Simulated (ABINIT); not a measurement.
# A GW chain in ABINIT: Bi2Se3 (Paraguanajuatite), part 2 of 3

How does a plane-wave GW calculation on Bi2Se3 (Paraguanajuatite) run from the first input to the gap?

ABINIT 10.8.3; PBE and many-body steps on it, plane waves. Known limits of the many-body steps: not at the basis limit; model gap, bands may invert with spin-orbit coupling; mesh may overstate the screening; no spin-orbit coupling.

So far. Step 2 (Ground state): The gap is direct, at Γ.

## Step 3: Bands along the symmetry lines

Level of this step: DFT, PBE, plane waves, norm-conserving pseudopotentials (ABINIT).

Levels along a band path, at the cheap level, show where the edges lie and whether the meshes to come will hold them.

Input file run.abi:

```
acell 3*1.0 Angstrom
rprim 
  2.071500000006 1.195981082602 9.545333333304
  -2.071500000006 1.195981082602 9.545333333304
  0.000000000000 -2.391962165288 9.545333333293
ntypat 2
znucl 83 34
natom 5
typat 1 1 2 2 2
xred 
  0.400800000000 0.400800000000 0.400800000000
  0.599200000000 0.599200000000 0.599200000000
  -0.000000000000 0.000000000000 0.000000000000
  0.211700000000 0.211700000000 0.211700000000
  0.788300000000 0.788300000000 0.788300000000
pp_dirpath "pseudos"
pseudos "Bi.upf, Se.upf"
ecut 48
iscf -2
irdden 1
kptopt 0
nkpt 59
kpt 
  0.00000000 0.00000000 0.00000000
  0.06250000 0.06250000 0.06250000
  0.12500000 0.12500000 0.12500000
  0.18750000 0.18750000 0.18750000
  0.25000000 0.25000000 0.25000000
  0.31250000 0.31250000 0.31250000
  0.37500000 0.37500000 0.37500000
  0.43750000 0.43750000 0.43750000
  0.50000000 0.50000000 0.50000000
  0.54035843 0.45964157 0.50000000
  0.58071687 0.41928313 0.50000000
  0.62107530 0.37892470 0.50000000
  0.66143374 0.33856626 0.50000000
  0.70179217 0.29820783 0.50000000
  0.74215060 0.25784940 0.50000000
  0.78250904 0.21749096 0.50000000
  0.82286747 0.17713253 0.50000000
  0.50000000 -0.17713253 0.17713253
  0.50000000 -0.15499096 0.15499096
  0.50000000 -0.13284940 0.13284940
  0.50000000 -0.11070783 0.11070783
  0.50000000 -0.08856627 0.08856627
  0.50000000 -0.06642470 0.06642470
  0.50000000 -0.04428313 0.04428313
  0.50000000 -0.02214157 0.02214157
  0.50000000 0.00000000 0.00000000
  0.43750000 0.00000000 0.00000000
  0.37500000 0.00000000 0.00000000
  0.31250000 0.00000000 0.00000000
  0.25000000 0.00000000 0.00000000
  0.18750000 0.00000000 0.00000000
  0.12500000 0.00000000 0.00000000
  0.06250000 0.00000000 0.00000000
  0.00000000 0.00000000 0.00000000
  0.04232078 -0.04232078 0.00000000
  0.08464157 -0.08464157 0.00000000
  0.12696235 -0.12696235 0.00000000
  0.16928314 -0.16928314 0.00000000
  0.21160392 -0.21160392 0.00000000
  0.25392470 -0.25392470 0.00000000
  0.29624549 -0.29624549 0.00000000
  0.33856627 -0.33856627 0.00000000
  0.66143373 0.00000000 0.33856627
  0.64125451 0.00000000 0.35874549
  0.62107530 0.00000000 0.37892470
  0.60089608 0.00000000 0.39910392
  0.58071687 0.00000000 0.41928314
  0.56053765 0.00000000 0.43946235
  0.54035843 0.00000000 0.45964157
  0.52017922 0.00000000 0.47982078
  0.50000000 0.00000000 0.50000000
  0.43750000 0.00000000 0.43750000
  0.37500000 0.00000000 0.37500000
  0.31250000 0.00000000 0.31250000
  0.25000000 0.00000000 0.25000000
  0.18750000 0.00000000 0.18750000
  0.12500000 0.00000000 0.12500000
  0.06250000 0.00000000 0.06250000
  0.00000000 0.00000000 0.00000000
istwfk *1
nband 66
nbdbuf 2
tolwfr 1e-08
nstep 40
prtwf 0
prtvol 0
indata_prefix "in"
outdata_prefix "out"
tmpdata_prefix "tmp"
```

The run is started by

```sh
$ OMP_NUM_THREADS=1 mpirun -n 32 abinit run.abi > log
```

Numbers of over 12 decimals in the logs are rounded to 6 here.

Log:

```text
.Version 10.8.3 of ABINIT. v10.8.2 released Aug 2026.

 Symmetries : space group R-3 m (#166); Bravais hR (rhombohedral)
[... echo of the input left out ...]
== DATASET  1 ==================================================================
-   mpi_nproc: 32, omp_nthreads: 1 (-1 if OMP is not activated)
-    --> not optimal distribution: autoparal keyword recommended in input file <--

--- !DatasetInfo
iteration_state: {dtset: 1, }
dimensions: {natom: 5, nkpt: 59, mband: 66, nsppol: 1, nspinor: 1, nspden: 1, mpw: 15276, }
cutoff_energies: {ecut:  48.0, pawecutdg:  -1.0, }
electrons: {nelect:   1.18000000E+02, charge:   0.00000000E+00, occopt:   1.00000000E+00, tsmear:   1.00000000E-02, }

 Real(R)+Recip(G) space primitive vectors, cartesian coordinates (Bohr,Bohr^-1):
 R(1)=  3.9145677  2.2600767 18.0380658  G(1)=  0.1277280  0.0737438  0.0184794
 R(2)= -3.9145677  2.2600767 18.0380658  G(2)= -0.1277280  0.0737438  0.0184794
 R(3)=  0.0000000 -4.5201534 18.0380658  G(3)=  0.0000000 -0.1474876  0.0184794
 Unit cell volume ucvol=  9.5752076E+02 bohr^3
 Angles (23,13,12)=  2.43042731E+01  2.43042731E+01  2.43042731E+01 degrees

 getcut: wavevector=  0.0000  0.0000  0.0000  ngfft= 120 120 120
         ecut(hartree)=     48.000   => boxcut(ratio)=   2.06933

--- Pseudopotential description ------------------------------------------------
- Bi Generated using ONCVPSP code by D. R. Hamann
- 83.00000  23.00000  230320                  znucl, zion, pspdat
12 -101130 3 -1 1484                          pspcod,pspxc,lmax,lloc,mmax
     nproj     2     2     2     1
  pspatm : epsatm=   28.38740372
         --- l  ekb(1:nproj) -->
             0   15.802889    2.079564
             1    6.891607    1.101203
             2    3.345931    0.401924
             3   14.958317
 pspatm: atomic psp has been read  and splines computed

- Se Generated using ONCVPSP code by D. R. Hamann
- 34.00000  24.00000  171031                  znucl, zion, pspdat
12 -101130 2 -1 1214                          pspcod,pspxc,lmax,lloc,mmax
     nproj     2     2     2     0
  pspatm : epsatm=   25.39064422
         --- l  ekb(1:nproj) -->
[...]
pspatm: atomic psp has been read  and splines computed

--------------------------------------------------------------------------------

================================================================================
 prteigrs : about to open file out_EIG
 Non-SCF case, kpt    1 (  0.00000  0.00000  0.00000), residuals and eigenvalues=
  5.59E-09  2.85E-09  9.21E-09  9.92E-09  6.91E-09  3.97E-09  7.62E-09  2.86E-09
  9.13E-09  1.50E-09  5.36E-09  9.38E-09  1.48E-09  4.99E-09  2.69E-09  4.18E-09
  1.98E-09  4.29E-09  3.83E-09  2.70E-09  4.28E-09  4.78E-09  3.35E-09  4.30E-09
[...]
2.13E-08  8.77E-06
 -7.3832E+00 -7.3832E+00 -7.3774E+00 -5.3982E+00 -5.3982E+00 -5.1589E+00
[...]
Non-SCF case, kpt   58 (  0.06250  0.00000  0.06250), residuals and eigenvalues=
[...]
Non-SCF case, kpt   59 (  0.00000  0.00000  0.00000), residuals and eigenvalues=
[...]
1.8398E-01  1.8398E-01  2.0819E-01  2.0819E-01  2.5257E-01  2.6084E-01
  3.0400E-01  3.0400E-01  3.3102E-01  3.5261E-01  3.5261E-01  4.6767E-01

--- !ResultsGS
iteration_state: {dtset: 1, }
comment   : Summary of ground state results
lattice_vectors:
- [  3.9145677,   2.2600767,  18.0380658, ]
- [ -3.9145677,   2.2600767,  18.0380658, ]
- [  0.0000000,  -4.5201534,  18.0380658, ]
lattice_lengths: [  18.59580,   18.59580,   18.59580, ]
lattice_angles: [ 24.304,  24.304,  24.304, ] # degrees, (23, 13, 12)
lattice_volume:   9.5752076E+02
convergence: {deltae:  0.000E+00, res2:  0.000E+00, residm:  9.995E-09, diffor:  0.000E+00, }
etotal    :  -1.47939638E+03
entropy   :   0.00000000E+00
fermie    :   2.52574331E-01
cartesian_stress_tensor: null
pressure_GPa: null
xred      :
- [  4.0080E-01,   4.0080E-01,   4.0080E-01, Bi]
- [  5.9920E-01,   5.9920E-01,   5.9920E-01, Bi]
- [  0.0000E+00,   0.0000E+00,   0.0000E+00, Se]
- [  2.1170E-01,   2.1170E-01,   2.1170E-01, Se]
- [  7.8830E-01,   7.8830E-01,   7.8830E-01, Se]
cartesian_forces: null
force_length_stats: {min: null, max: null, mean: null, }

 Integrated electronic density in atomic spheres:
 ------------------------------------------------
 Atom  Sphere_radius  Integrated_density
[...]
================================================================================

 ----iterations are completed or convergence reached----

 Mean square residual over all n,k,spin=   49.750E-10; max=  99.948E-10
 reduced coordinates (array xred) for    5 atoms
[...]
0.211700000000      0.211700000000      0.211700000000
       0.788300000000      0.788300000000      0.788300000000

 cartesian coordinates (angstrom) at end:
    1     -0.000000    -3.367e-11    11.477309
    2      0.000000    -5.033e-11    17.158691
    3      0.000000     0.000000     0.000000
    4      0.000000    -1.778e-11     6.062241
    5     -0.000000    -6.622e-11    22.573759
 length scales=  1.889726125908  1.889726125908  1.889726125908 bohr
              =  1.000000000000  1.000000000000  1.000000000000 angstroms
 prteigrs : about to open file out_EIG
 Eigenvalues (hartree) for nkpt=  59  k points:
 kpt#   1, nband= 66, wtk=  1.00000, kpt=  0.0000  0.0000  0.0000 (reduced coord)
[...]
kpt#   2, nband= 66, wtk=  1.00000, kpt=  0.0625  0.0625  0.0625 (reduced coord)
[...]
kpt#   3, nband= 66, wtk=  1.00000, kpt=  0.1250  0.1250  0.1250 (reduced coord)
[...]
kpt#  58, nband= 66, wtk=  1.00000, kpt=  0.0625  0.0000  0.0625 (reduced coord)
[...]
0.35392    0.46724
 kpt#  59, nband= 66, wtk=  1.00000, kpt=  0.0000  0.0000  0.0000 (reduced coord)
[...]
-0.09762   -0.06954    0.17222    0.17502    0.18382    0.18382    0.18398    0.18398
   0.20819    0.20819    0.25257    0.26084    0.30400    0.30400    0.33102    0.35261
   0.35261    0.46767

== END DATASET(S) ==============================================================
================================================================================

 -outvars: echo values of variables after computation  --------
            nband          66
             nkpt          59
          spgroup         166
 [... the other variables as echoed above ...]

 Calculation completed.
```

Elapsed: 3.2 min, on 32 MPI ranks of Arm Neoverse V2, shared host; peak memory 8.5 GiB.

Numbers from this step:

- gap: 0.2250 eV
- k of the valence top: 0, 0, 0
- k of the conduction bottom: 0, 0, 0
- least direct gap: 0.2250 eV

The gap is 0.225 eV, as in the run before at this level.

The electronic bands at the labelled points (eV, zero at the top of the highest filled band):

```tsv
point	band 56	band 57	band 58	band 59	band 60	band 61	band 62	band 63
Γ	-1.87	-1.21	-1.21	0.00	0.23	1.40	1.40	2.13
T	-1.54	-1.38	-1.38	-0.45	0.64	1.71	1.71	2.06
H2	-2.65	-1.88	-1.07	-0.70	1.66	2.24	2.86	3.79
jump to H0	-2.65	-1.88	-1.07	-0.70	1.66	2.24	2.86	3.79
L	-2.99	-2.15	-1.23	-0.56	0.85	1.93	2.97	3.15
Γ	-1.87	-1.21	-1.21	0.00	0.23	1.40	1.40	2.13
S0	-3.00	-1.74	-1.22	-0.69	1.67	2.52	2.60	4.03
jump to S2	-3.00	-1.74	-1.22	-0.69	1.67	2.52	2.60	4.03
F	-1.89	-1.88	-1.64	-1.00	1.35	1.96	2.59	3.00
Γ	-1.87	-1.21	-1.21	0.00	0.23	1.40	1.40	2.13
```

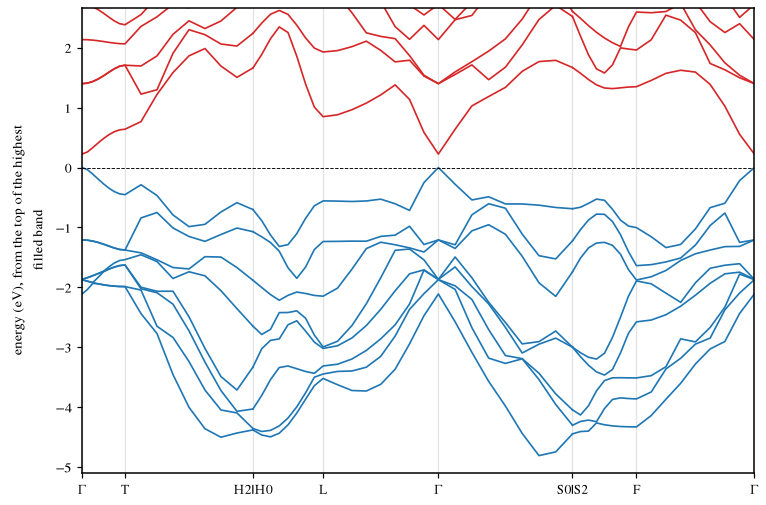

Electronic bands along the path; lines of filled and empty bands in two colours.

## Step 4: Empty states on the mesh, 4×4×4 mesh, 530 bands

The sums over transitions need many empty states on a uniform mesh; this step solves for them.

Input file run.abi:

```
acell 3*1.0 Angstrom
rprim 
  2.071500000006 1.195981082602 9.545333333304
  -2.071500000006 1.195981082602 9.545333333304
  0.000000000000 -2.391962165288 9.545333333293
ntypat 2
znucl 83 34
natom 5
typat 1 1 2 2 2
xred 
  0.400800000000 0.400800000000 0.400800000000
  0.599200000000 0.599200000000 0.599200000000
  -0.000000000000 0.000000000000 0.000000000000
  0.211700000000 0.211700000000 0.211700000000
  0.788300000000 0.788300000000 0.788300000000
pp_dirpath "pseudos"
pseudos "Bi.upf, Se.upf"
ecut 48
ngkpt 4 4 4
nshiftk 1
shiftk 0 0 0
kptopt 1
chksymbreak 0
iscf -2
irdden 1
istwfk *1
nband 530
nbdbuf 48
tolwfr 1e-09
nstep 60
prtvol 0
indata_prefix "in"
outdata_prefix "out"
tmpdata_prefix "tmp"
```

Log:

```text
.Version 10.8.3 of ABINIT. v10.8.2 released Aug 2026.

 Symmetries : space group R-3 m (#166); Bravais hR (rhombohedral)
[... echo of the input left out ...]
== DATASET  1 ==================================================================
-   mpi_nproc: 32, omp_nthreads: 1 (-1 if OMP is not activated)
-    --> not optimal distribution: autoparal keyword recommended in input file <--

--- !DatasetInfo
iteration_state: {dtset: 1, }
dimensions: {natom: 5, nkpt: 13, mband: 530, nsppol: 1, nspinor: 1, nspden: 1, mpw: 15276, }
cutoff_energies: {ecut:  48.0, pawecutdg:  -1.0, }
electrons: {nelect:   1.18000000E+02, charge:   0.00000000E+00, occopt:   1.00000000E+00, tsmear:   1.00000000E-02, }

 Real(R)+Recip(G) space primitive vectors, cartesian coordinates (Bohr,Bohr^-1):
 R(1)=  3.9145677  2.2600767 18.0380658  G(1)=  0.1277280  0.0737438  0.0184794
 R(2)= -3.9145677  2.2600767 18.0380658  G(2)= -0.1277280  0.0737438  0.0184794
 R(3)=  0.0000000 -4.5201534 18.0380658  G(3)=  0.0000000 -0.1474876  0.0184794
 Unit cell volume ucvol=  9.5752076E+02 bohr^3
 Angles (23,13,12)=  2.43042731E+01  2.43042731E+01  2.43042731E+01 degrees

 getcut: wavevector=  0.0000  0.0000  0.0000  ngfft= 120 120 120
         ecut(hartree)=     48.000   => boxcut(ratio)=   2.06933

--- Pseudopotential description ------------------------------------------------
- Bi Generated using ONCVPSP code by D. R. Hamann
- 83.00000  23.00000  230320                  znucl, zion, pspdat
12 -101130 3 -1 1484                          pspcod,pspxc,lmax,lloc,mmax
     nproj     2     2     2     1
  pspatm : epsatm=   28.38740372
         --- l  ekb(1:nproj) -->
             0   15.802889    2.079564
             1    6.891607    1.101203
             2    3.345931    0.401924
             3   14.958317
 pspatm: atomic psp has been read  and splines computed

- Se Generated using ONCVPSP code by D. R. Hamann
- 34.00000  24.00000  171031                  znucl, zion, pspdat
12 -101130 2 -1 1214                          pspcod,pspxc,lmax,lloc,mmax
     nproj     2     2     2     0
  pspatm : epsatm=   25.39064422
         --- l  ekb(1:nproj) -->
[...]
pspatm: atomic psp has been read  and splines computed

--------------------------------------------------------------------------------

================================================================================
 prteigrs : about to open file out_EIG
 Non-SCF case, kpt    1 (  0.00000  0.00000  0.00000), residuals and eigenvalues=
  5.30E-10  5.25E-10  1.86E-10  2.49E-10  1.91E-10  7.82E-10  8.96E-10  7.02E-10
  6.80E-10  9.63E-10  8.76E-10  6.34E-10  1.49E-10  6.79E-10  5.22E-10  5.30E-10
  4.22E-10  7.73E-10  5.36E-10  6.47E-10  1.26E-10  1.45E-10  1.75E-10  2.15E-10
[...]
5.01E-04  2.54E-03
 -7.3832E+00 -7.3832E+00 -7.3774E+00 -5.3982E+00 -5.3982E+00 -5.1589E+00
 -5.1589E+00 -5.1589E+00 -5.1589E+00 -5.1586E+00 -5.1586E+00 -5.1539E+00
 -5.1525E+00 -5.1525E+00 -3.1228E+00 -3.1228E+00 -3.1228E+00 -3.1228E+00
[...]
4.5744E+00  4.5745E+00  4.5775E+00  4.5984E+00  4.5991E+00  4.5999E+00
  4.6135E+00  4.6158E+00  4.6286E+00  4.6416E+00  4.6433E+00  4.6447E+00
  4.6485E+00  4.6538E+00
 prteigrs : prtvol=0 or 1, do not print more k-points.

--- !ResultsGS
iteration_state: {dtset: 1, }
comment   : Summary of ground state results
lattice_vectors:
- [  3.9145677,   2.2600767,  18.0380658, ]
- [ -3.9145677,   2.2600767,  18.0380658, ]
- [  0.0000000,  -4.5201534,  18.0380658, ]
lattice_lengths: [  18.59580,   18.59580,   18.59580, ]
lattice_angles: [ 24.304,  24.304,  24.304, ] # degrees, (23, 13, 12)
lattice_volume:   9.5752076E+02
convergence: {deltae:  0.000E+00, res2:  0.000E+00, residm:  9.979E-10, diffor:  0.000E+00, }
etotal    :  -1.47939638E+03
entropy   :   0.00000000E+00
fermie    :   2.52574331E-01
cartesian_stress_tensor: null
pressure_GPa: null
xred      :
- [  4.0080E-01,   4.0080E-01,   4.0080E-01, Bi]
- [  5.9920E-01,   5.9920E-01,   5.9920E-01, Bi]
- [  0.0000E+00,   0.0000E+00,   0.0000E+00, Se]
- [  2.1170E-01,   2.1170E-01,   2.1170E-01, Se]
- [  7.8830E-01,   7.8830E-01,   7.8830E-01, Se]
cartesian_forces: null
force_length_stats: {min: null, max: null, mean: null, }

 Integrated electronic density in atomic spheres:
 ------------------------------------------------
 Atom  Sphere_radius  Integrated_density
[...]
================================================================================

 ----iterations are completed or convergence reached----

 Mean square residual over all n,k,spin=   35.969E-11; max=  99.793E-11
 reduced coordinates (array xred) for    5 atoms
[...]
0.211700000000      0.211700000000      0.211700000000
       0.788300000000      0.788300000000      0.788300000000

 cartesian coordinates (angstrom) at end:
    1     -0.000000    -3.367e-11    11.477309
    2      0.000000    -5.033e-11    17.158691
    3      0.000000     0.000000     0.000000
    4      0.000000    -1.778e-11     6.062241
    5     -0.000000    -6.622e-11    22.573759
 length scales=  1.889726125908  1.889726125908  1.889726125908 bohr
              =  1.000000000000  1.000000000000  1.000000000000 angstroms
 prteigrs : about to open file out_EIG
 Eigenvalues (hartree) for nkpt=  13  k points:
 kpt#   1, nband=530, wtk=  0.01563, kpt=  0.0000  0.0000  0.0000 (reduced coord)
[...]
4.53382    4.56149    4.56958    4.56963    4.57437    4.57455    4.57753    4.59841
   4.59908    4.59994    4.61351    4.61577    4.62855    4.64156    4.64326    4.64466
   4.64854    4.65376
 prteigrs : prtvol=0 or 1, do not print more k-points.

== END DATASET(S) ==============================================================
================================================================================

 -outvars: echo values of variables after computation  --------
            nband         530
             nkpt          13
          spgroup         166
 [... the other variables as echoed above ...]

 Calculation completed.
```

It took 23 min on 32 MPI ranks; peak memory 9.4 GiB; 9.8 h of CPU time.

This step gave:

```
gap                                                           : 0.2250 eV
k of the valence top                                          : 0, 0, 0
k of the conduction bottom                                    : 0, 0, 0
least direct gap                                              : 0.2250 eV
k points computed                                             : 13
lowest point of the top converged band, above the valence top : 109.3517 eV
```

On this mesh the gap is 0.225 eV.

## Step 5: Screening, 4×4×4 mesh, 111 bands, screening to 76.2 eV

The RPA dielectric matrix is built and inverted for each q.

This step: RPA screening on PBE, plane waves, norm-conserving pseudopotentials.

Edit run.abi of step 4 so:

```diff
@@ -23,10 +23,11 @@
 chksymbreak 0
-iscf -2
-irdden 1
 istwfk *1
-nband 530
-nbdbuf 48
-tolwfr 1e-09
-nstep 60
-prtvol 0
+occopt 1
+irdwfk 1
+optdriver 3
+nband 111
+ecuteps 2.8
+inclvkb 2
+awtr 1
+symchi 1
 indata_prefix "in"
```

Log:

```text
.Version 10.8.3 of ABINIT. v10.8.2 released Aug 2026.

 Symmetries : space group R-3 m (#166); Bravais hR (rhombohedral)
[... echo of the input left out ...]
== DATASET  1 ==================================================================
-   mpi_nproc: 32, omp_nthreads: 1 (-1 if OMP is not activated)

--- !DatasetInfo
iteration_state: {dtset: 1, }
dimensions: {natom: 5, nkpt: 13, mband: 111, nsppol: 1, nspinor: 1, nspden: 1, mpw: 15276, }
cutoff_energies: {ecut:  48.0, pawecutdg:  -1.0, }
electrons: {nelect:   1.18000000E+02, charge:   0.00000000E+00, occopt:   1.00000000E+00, tsmear:   1.00000000E-02, }

 SCREENING: Calculation of the susceptibility and dielectric matrices

 Based on a program developped by R.W. Godby, V. Olevano, G. Onida, and L. Reining.
 Incorporated in ABINIT by V. Olevano, G.-M. Rignanese, and M. Torrent.
.Using double precision arithmetic ; gwpc =  8

[... cell and pseudopotentials left out ...]
--------------------------------------------------------------------------------

 ==== K-mesh for the wavefunctions ====
 Number of points in the irreducible wedge :    13
[... list of points left out ...]
 Together with 12 symmetry operations and time-reversal symmetry
 yields    64 points in the full Brillouin Zone.

 ==== Q-mesh for the screening function ====
 Number of points in the irreducible wedge :    13
[... list of points left out ...]
 Together with 12 symmetry operations and time-reversal symmetry
 yields    64 points in the full Brillouin Zone.

 setmesh: FFT mesh size selected  =    72x   72x   72
          total number of points  =       373248

 vcoul_init : cutoff-mode = AUXILIARY_FUNCTION
 q-points for optical limit:   1
     1)      0.000010    0.000020    0.000030

- screening: taking advantage of time-reversal symmetry
- Maximum band index for partially occupied states nbvw = 59
- Remaining bands to be divided among processors   nbcw = 52
- Number of bands treated by each node ~1

 Number of electrons calculated from density =  118.0000; Expected =  118.0000
 average of density, n =  0.123235
 r_s =    1.2466
 omega_plasma =   33.8628 [eV]

 calculating chi0 at frequencies [eV] :
  1    0.000000E+00    0.000000E+00
  2    0.000000E+00    3.386277E+01

--------------------------------------------------------------------------------
  q-point number  1        q = ( 0.000000, 0.000000, 0.000000) [r.l.u.]
--------------------------------------------------------------------------------
[... chi0 elements left out ...]
 For q-point:  0.000010 0.000020 0.000030
  dielectric constant =  26.1998
  dielectric constant without local fields =  29.6236

  Average fulfillment of the sum rule on Im[epsilon] for q-point    1 :     26.15  [%]
[... wings left out ...]
  q-point number  2        q = ( 0.250000, 0.000000, 0.000000) [r.l.u.]
--------------------------------------------------------------------------------
[... chi0 elements left out ...]
  Average fulfillment of the sum rule on Im[epsilon] for q-point    2 :     28.95  [%]

 [... 11 further q-points ...]
```

Elapsed: 13 min, on 32 MPI ranks; peak memory 160 GiB.

This step gave:

```yaml
eps_infinity_with_local_fields_on_this_mesh_along_the_program_s_q_direction: 26.20
the_same_without_local_fields: 29.62
plasma_frequency: 33.86 eV
plane_waves_in_the_screening_matrix: 187
```

Local fields lower ε∞ by 12 %.

(Continued in part 3 of 3.)

[Paths, hosts, dates, memory and timing lines, banners, echoed tables and standing remarks are left out of the program output.]

[Logs are printed without paths, hosts, clocks, repeated set-up lines and the standing remarks that a program may print on its own settings, such as how far it seeks lower states.]

[Runs of the session that timed out or met a known fault of the program may be left out.]

[Hosts, paths, dates, database ids (printed as entryN), source tags and the programs' standing remarks are cut or masked in the printed files.]

[G0W0 gaps are taken among the corrected bands and points alone; a level outside them can change the order at an edge.]

[Where the unnamed code stands beside ABINIT at settings called matched, ABINIT's density can come from a denser mesh and the files from another edition; pairs whose starting gaps differed by over 0.03 eV were left out, so agreement reads better than it is.]
